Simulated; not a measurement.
Single-point calculation of Al$_{2}$Ru

Al$_{2}$Ru (slab, 12 atoms in the cell), computed with DFT, PBE, plane waves, PAW, no spin polarisation.

The structure derives from a Materials Project entry. Figures and captions count atoms from 1; the log counts them from 0 in places.

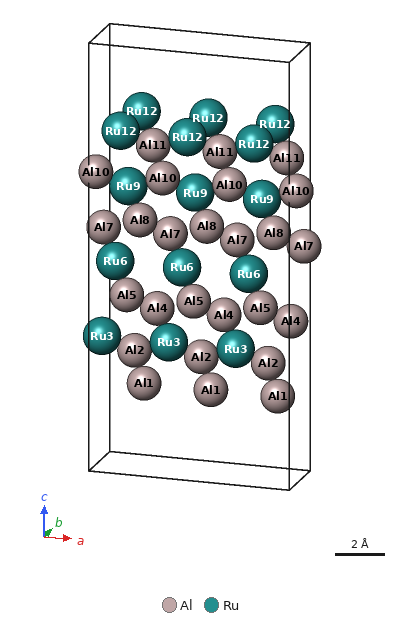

**Figure 1.** The structure as given in the input (spheres-only view of the 3 × 1 repeat of the cell, with the vacuum cut short, seen slightly off an axis; atoms are numbered from 1 in the order of the input).

**Input**
```yaml
crystal:
  lattice:
    - [3.1497134217, 0.0, 0.0]
    - [-1.5748567108, 4.5204365555, 0.0]
    - [0.0, 0.0, 25.8038418447]
  atoms:
    - { symbol: Al, position: [0.7007023243, 0.4014046487, 0.2906543934] }
    - { symbol: Al, position: [0.4206704654, 0.8413409308, 0.3271207009] }
    - { symbol: Ru, position: [0.1213727897, 0.2427455795, 0.3660958413] }
    - { symbol: Al, position: [0.8220751141, 0.6441502281, 0.4050709818] }
    - { symbol: Al, position: [0.5420432551, 0.0840865103, 0.4415372893] }
    - { symbol: Ru, position: [0.2427455795, 0.4854911589, 0.4805124298] }
    - { symbol: Al, position: [0.9434479038, 0.8868958076, 0.5194875702] }
    - { symbol: Al, position: [0.6634160449, 0.3268320898, 0.5559538777] }
    - { symbol: Ru, position: [0.3641183692, 0.7282367384, 0.5949290182] }
    - { symbol: Al, position: [0.0648206935, 0.1296413871, 0.6339041587] }
    - { symbol: Al, position: [0.7847888346, 0.5695776692, 0.6703704661] }
    - { symbol: Ru, position: [0.4854911589, 0.9709823179, 0.7093456066] }
kpoints:
  mp_grid: { grid: [12, 8, 1] }
hamiltonian:
  xc: pbe
scf:
  occupations: { method: gaussian, width: 0.1 }
output:
  forces: true
  eigenvalues: true
  stress: true
efield:
  axis: 3
  dipole_correction: true
  ramp_width: 0.04
accuracy: low
```

Machine: 1 thread of Intel Xeon (Granite Rapids), 32 GiB of memory available, shared host.

Run as:
```bash
dft run input.yaml --threads 1 --pin off --max-ram 2560MiB --backend cpu --events-out ev --progress --plain --runs-dir out
```

**The program's output**
```
Warning: crystal.symmetry: narrowed to the stabiliser of the k-point mesh — unitary ops 2 → 1; excluded 1 operation that carries a point of the 12×8×1 mesh (shift [0, 0, 0]) off the mesh (the run samples exactly the mesh kpoints.mp_grid names, as under crystal.symmetry.detect: false, and its converged state has the mesh's symmetry, not the crystal's; ε∞, the Born charges and the force constants of a linear response (`dielectric:` by the response, `phonons.method: dfpt`) are averaged over those of the crystal's operations that the state keeps within a tolerance, where `mesh_tensors`, `unaveraged_element` or `gamma_mean_max_change_ev_ang2` stands beside them; a row that `dielectric.field_direction` solves alone is averaged likewise, with nothing beside; a Γ-centred mesh of equal divisions is mapped onto itself by every operation and keeps the whole group, as does a half-shifted one under kpoints.further_shifts: images)
Engine: dft, x86_64-unknown-linux-gnu
Pseudopotentials: kind: paw
Pseudopotential: Al, paw, valence charge 3, recommended cutoff 420 eV (normal), Al.paw
Pseudopotential: Ru, paw, valence charge 16, recommended cutoff 420 eV (normal), Ru.paw
Functional definition: PBE
  parameter kappa = 0.804
  parameter beta = 0.06672455060314922
  exchange = pbe_x(kappa = kappa, mu = beta*pi^2/3)
  correlation = pbe_c(beta = beta)
Crystal: 12 atoms, lattice volume = 367.397 Å³
Basis set: ecut = 420 eV, 7121 PW (Γ), exchange–correlation on 48×64×360 points (8 copies of the dense FFT grid, shifted against one another)
Bands: 56, of which v1, the nominal top of the filled ones, is band 44 counted from 1 (43 counted from 0)
Symmetry: 1 space group operations
k-points: 50 of 96 (time reversal used)
Non-local potential: Al, projectors of the file, l = 0: 2, l = 1: 2, l = 2: 1
Non-local potential: Ru, projectors of the file, l = 0: 3, l = 1: 2, l = 2: 2, l = 3: 1
PAW form: soft (Blöchl's): semilocal exchange-correlation on the pseudo side does not see the compensation charge
PAW one-centre angular grid: Al, 110 points (default); XC on 64 Gauss nodes
PAW one-centre angular grid: Ru, 590 points (default); XC on 64 Gauss nodes
Initial density: superposition of atomic densities (neutral atoms: chi_scale 0, normalization atom), corrected by the library's trained network
Initial wavefunctions: pseudopotential atomic-orbital guess
Functional: x = pbe(κ = 0.804, μ = 0.2195149727645171), c = pbe(β = 0.06672455060314922)
SCF iter   1: F=—  HF=-27817.591762 eV  |F-HF|=—  |Δ(HF+E_count)|=         —  Δρ=4.97e-3  dr2=3.94e-1  ethr=1.77e-3  p=0.008 e·Å  D=3.83e-3 V/Å  ΔV_dip=-0.10 eV  dr2_dipole=2.84e-2  V_vac-E_F(+/−)=4.07/4.17 eV  ⟨swp⟩=10.1  Hψ=14480  notcnv=0  defer=16
efield: sawtooth ramp at fractional position 0.9800 (placed from the atoms, in the widest stretch of the axis that holds none; the zero of the levels goes with the place), width 0.0400; the density the first Hamiltonian is built on has a dipole p = 0.008 e·Å; the dipole correction subtracts the counter field D = 3.83e-3 V/Å, which shifts the + side's vacuum level by -0.10 eV against the − side's; the planar-averaged density in the ramp window peaks in size at 2.9e-5 e/Å³
preconditioner: auto → LDOS  [metal: Δε(μ)=0.020 eV  Ē_g=5.601 eV  σ=0.100 eV  W_gap=0.11  n_scr=54 (ndim 8)  ℏωp=14.5 eV  f_vac=0.452  D(μ)=5.35/eV (n_scr^D=26)  β→1.0]
SCF iter   2: F=—  HF=-27817.574027 eV  |F-HF|=—  |Δ(HF+E_count)|=   1.77e-2  Δρ=3.06e-3  dr2=1.49e-1  ethr=4.48e-4  p=0.024 e·Å  D=1.19e-2 V/Å  ΔV_dip=-0.31 eV  dr2_dipole=8.40e-2  V_vac-E_F(+/−)=3.95/4.26 eV  ⟨swp⟩=1.8  Hψ=3434  notcnv=0  defer=197
SCF iter   3: F=—  HF=-27817.570826 eV  |F-HF|=—  |Δ(HF+E_count)|=   3.20e-3  Δρ=8.01e-4  dr2=7.33e-3  ethr=1.69e-4  p=0.026 e·Å  D=1.28e-2 V/Å  ΔV_dip=-0.33 eV  dr2_dipole=2.09e-3  V_vac-E_F(+/−)=3.95/4.28 eV  ⟨swp⟩=1.0  Hψ=2564  notcnv=0  defer=197
SCF iter   4: F=—  HF=-27817.571034 eV  |F-HF|=—  |Δ(HF+E_count)|=   2.08e-4  Δρ=4.62e-4  dr2=1.61e-3  ethr=8.33e-6  p=0.031 e·Å  D=1.51e-2 V/Å  ΔV_dip=-0.39 eV  dr2_dipole=2.90e-4  V_vac-E_F(+/−)=3.91/4.30 eV  ⟨swp⟩=2.0  Hψ=3872  notcnv=0  defer=197
SCF iter   5: F=—  HF=-27817.570923 eV  |F-HF|=—  |Δ(HF+E_count)|=   1.10e-4  Δρ=2.04e-4  dr2=2.72e-4  ethr=1.83e-6  p=0.032 e·Å  D=1.56e-2 V/Å  ΔV_dip=-0.40 eV  dr2_dipole=4.38e-5  V_vac-E_F(+/−)=3.91/4.31 eV  ⟨swp⟩=2.0  Hψ=3863  notcnv=0  defer=197
SCF iter   6: F=—  HF=-27817.570899 eV  |F-HF|=—  |Δ(HF+E_count)|=   2.46e-5  Δρ=6.20e-5  dr2=2.84e-5  ethr=3.09e-7  p=0.032 e·Å  D=1.58e-2 V/Å  ΔV_dip=-0.41 eV  dr2_dipole=2.75e-6  V_vac-E_F(+/−)=3.90/4.31 eV  ⟨swp⟩=2.6  Hψ=4727  notcnv=0  defer=197
SCF iter   7: F=—  HF=-27817.570876 eV  |F-HF|=—  |Δ(HF+E_count)|=   2.30e-5  Δρ=1.84e-5  dr2=2.67e-6  ethr=3.23e-8  p=0.032 e·Å  D=1.59e-2 V/Å  ΔV_dip=-0.41 eV  dr2_dipole=8.39e-7  V_vac-E_F(+/−)=3.90/4.31 eV  ⟨swp⟩=2.3  Hψ=4108  notcnv=0  defer=158
SCF iter   8: F=—  HF=-27817.570877 eV  |F-HF|=—  |Δ(HF+E_count)|=   1.46e-6  Δρ=7.80e-6  dr2=5.62e-7  ethr=3.04e-9  p=0.032 e·Å  D=1.60e-2 V/Å  ΔV_dip=-0.41 eV  dr2_dipole=1.25e-9  V_vac-E_F(+/−)=3.90/4.31 eV  ⟨swp⟩=2.0  Hψ=3864  notcnv=0  defer=155
SCF iter   9: F=—  HF=-27817.570877 eV  |F-HF|=—  |Δ(HF+E_count)|=   1.87e-7  Δρ=4.18e-6  dr2=1.64e-7  ethr=6.38e-10  p=0.032 e·Å  D=1.60e-2 V/Å  ΔV_dip=-0.41 eV  dr2_dipole=6.24e-11  V_vac-E_F(+/−)=3.90/4.31 eV  ⟨swp⟩=2.6  Hψ=4892  notcnv=0  defer=155
SCF iter  10: F=-27817.570878 eV  HF=-27817.570878 eV  |F-HF|=1.79e-8  |Δ(HF+E_count)|=   5.81e-8  Δρ=1.65e-6  dr2=1.51e-8  ethr=1.14e-10  p=0.032 e·Å  D=1.60e-2 V/Å  ΔV_dip=-0.41 eV  dr2_dipole=2.15e-11  V_vac-E_F(+/−)=3.90/4.31 eV  ⟨swp⟩=18.4  Hψ=14322  notcnv=0
SCF 1 converged in 10 iterations: F = -27817.570878 eV  dr2 = 1.51e-8
  greatest PAW one-centre occupation: 0.999 electrons in one spin orbital (limit 2), on the Ru atom at site 11 (counted from 0), in its partial waves of l = 0
```

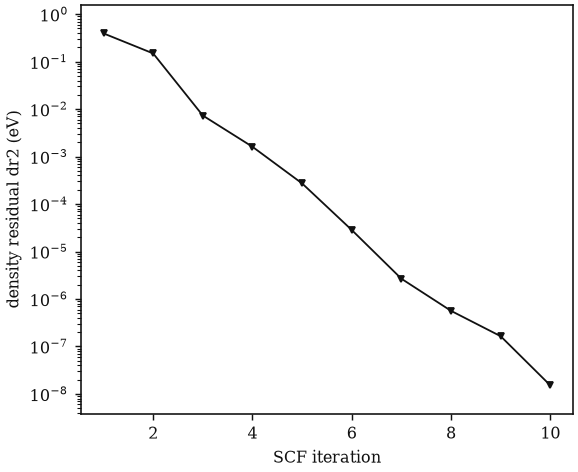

**Figure 2.** Convergence of the self-consistent field: density residual dr2 against the SCF iteration. The residual falls at every step.

```
SCF converged after 10 iterations
Free energy (F): -27817.570878 eV
Harris-Foulkes:  -27817.570878 eV  (|F-HF|=1.79e-8)
Internal energy: -27817.539195 eV  (E = F + TS)
E sigma→0 (E₀):  -27817.555036 eV
Entropy (-TS):   -0.031682 eV (-2.640 meV/atom)
Fermi energy:    4.125010 eV
Dipole field:    D = 0.015995 V/Å  (p = 0.032476 e·Å, saw-weighted, corrected)
Work function:   Φ+ = 3.9002 eV   Φ− = 4.3130 eV
Levels:          The Fermi level and band energies are counted from a zero that moves with the ramp; work functions are not
--- Per-component energies (eV) ---
  E_band       = -1422.860802
  E_kinetic    = 2252.846283
  E_local      = -71275.809663  (includes V_loc(G=0)·N_el)
  E_nonlocal   = 1460.232912
  E_hartree    = 34126.360728
  E_xc         = -1081.586479
  E_vxc        = -1190.132074  (∫ρ·V_xc dr)
  E_paw        = -17586.099660  (= ΣΔE_a)
  E_vpaw       = -921.916538  (= ΣTr[D̂ρ^β])
  E_aug_tail   = -0.000715  (compensation charges beyond the density's cutoff)
  E_efield     = 0.000260  (sawtooth field / dipole correction)
  E_vefield    = -0.802843  (∫n·V_field dr)
  E_ewald      = 24286.517139
  E_smearing   = -0.031682  (= −TS)
  E_closure    = -0.000000  (closes the sum)
  Σ components = -27817.570878   (vs F -27817.570878, Δ=0.00e0)
--- Forces (eV/Å), atoms counted from 1 ---
  atom   1  Al     0.00044945     0.32954039     0.02794389
  atom   2  Al    -0.00037737    -0.01373824    -0.26324702
  atom   3  Ru     0.00009122    -0.50069605     0.17082874
  atom   4  Al    -0.00036315    -0.05032092    -0.00220827
  atom   5  Al     0.00037693     0.14636171    -0.01844297
  atom   6  Ru    -0.00000035     0.02059953    -0.04327789
  atom   7  Al    -0.00013443    -0.05524093     0.17177720
  atom   8  Al     0.00033873     0.07100138     0.08228270
  atom   9  Ru    -0.00033182     0.00074585    -0.29403998
  atom  10  Al    -0.00060272    -0.32545014     0.88615043
  atom  11  Al     0.00201966     0.04273995     1.27263197
  atom  12  Ru    -0.00146598     0.33447687    -1.99037753
  max |Σ_I F_I| component: 2.13e-5 eV/Å
--- Stress (GPa, compression-positive) ---
       -1.917159       0.001272      -0.000987
        0.001272      -1.774759       0.370746
       -0.000987       0.370746      -0.925291
  P = ⅓ Tr σ = -1.5391 GPa (-15.391 kbar)
--- Band table (eV; the first three rows and the last of 50) ---
  k-point 0: bands = ["-68.4485", "-68.3466", "-68.3433", "-67.5118", "-38.5210", "-38.4754", "-38.4165", "-38.4136", "-38.4031", "-38.3747", "-38.3684", "-38.3368", "-38.2979", "-37.6961", "-37.4606", "-37.4426", "-6.4311", "-5.6639", "-4.5205", "-2.9934", "-1.8684", "-1.0439", "-0.8952", "-0.2615", "-0.0281", "0.5062", "0.5709", "0.8619", "0.9733", "1.3306", "1.5379", "1.8232", "1.9196", "2.0234", "2.2092", "2.3053", "2.4556", "2.5470", "2.6255", "2.7970", "2.8718", "3.5051", "3.8062", "3.8760", "4.1679", "4.3237", "5.0860", "5.4982", "6.1733", "6.5636", "7.1109", "7.4261", "7.5449", "8.0468", "8.1488", "8.3529"]
  k-point 1: bands = ["-68.4485", "-68.3466", "-68.3433", "-67.5118", "-38.5210", "-38.4754", "-38.4166", "-38.4136", "-38.4031", "-38.3749", "-38.3684", "-38.3368", "-38.2981", "-37.6961", "-37.4608", "-37.4426", "-6.3102", "-5.5474", "-4.4140", "-2.9392", "-1.8461", "-1.5641", "-0.9785", "-0.4445", "-0.1595", "0.3778", "0.5511", "0.7203", "1.1844", "1.4489", "1.5627", "1.8250", "1.9162", "2.0444", "2.2498", "2.3167", "2.4711", "2.4723", "2.6442", "2.8405", "2.8741", "3.4572", "3.8042", "3.8935", "4.1623", "4.3567", "4.9905", "5.3225", "6.2435", "6.8335", "7.0426", "7.4364", "7.7523", "7.9256", "8.1814", "8.3654"]
  k-point 2: bands = ["-68.4484", "-68.3466", "-68.3433", "-67.5118", "-38.5210", "-38.4755", "-38.4170", "-38.4136", "-38.4031", "-38.3753", "-38.3684", "-38.3367", "-38.2984", "-37.6961", "-37.4611", "-37.4426", "-5.9542", "-5.2070", "-4.1122", "-2.8571", "-2.4335", "-1.9782", "-1.4308", "-0.7804", "-0.5472", "0.2886", "0.4875", "0.7908", "1.2385", "1.5398", "1.7077", "1.8263", "1.8929", "2.1566", "2.3094", "2.3766", "2.4214", "2.5409", "2.6831", "2.8033", "2.8779", "3.2033", "3.7992", "3.9357", "4.0954", "4.2407", "4.6115", "5.0909", "6.3183", "7.1236", "7.4155", "7.5306", "8.0504", "8.2043", "8.2132", "8.5228"]
  k-point 49: bands = ["-68.4409", "-68.3389", "-68.3357", "-67.5046", "-38.5929", "-38.5211", "-38.5081", "-38.4858", "-38.4052", "-38.4018", "-38.3635", "-38.3248", "-38.2867", "-37.6855", "-37.5529", "-37.4504", "-2.7063", "-2.4532", "-2.2992", "-2.0116", "-1.8043", "-1.5732", "-1.1527", "-0.2102", "-0.1431", "-0.0301", "0.6311", "0.6467", "0.8954", "0.9648", "1.3057", "1.3980", "1.5303", "1.6968", "1.9568", "2.1528", "2.4412", "2.7483", "2.8153", "3.0446", "3.2737", "3.4226", "3.7700", "4.0796", "4.2592", "4.6561", "4.7010", "5.1681", "5.2590", "5.7969", "6.0256", "6.2773", "6.9617", "7.1888", "7.2538", "7.7847"]
```

**Summary**

| quantity | value |
| --- | --- |
| outcome | converged |
| electrons treated | 88 |
| free energy | −27817.5709 eV |
| Fermi energy | 4.125 eV |
| gap on the k-point mesh | none (metallic) |
| largest force (length of the vector) | 2.018 eV/Å |
| wall time | 48 s |
| peak memory | 0.98 GiB |

**Remarks**

Settings chosen away from the usual ones: accuracy set to low; basis.ecutwfc removed. These settings are looser than, or depart from, a standard set-up, so the numbers are not reference values for this system. Warnings of the run: the k-point mesh lowers the symmetry that the run can use. The input asks for low accuracy.
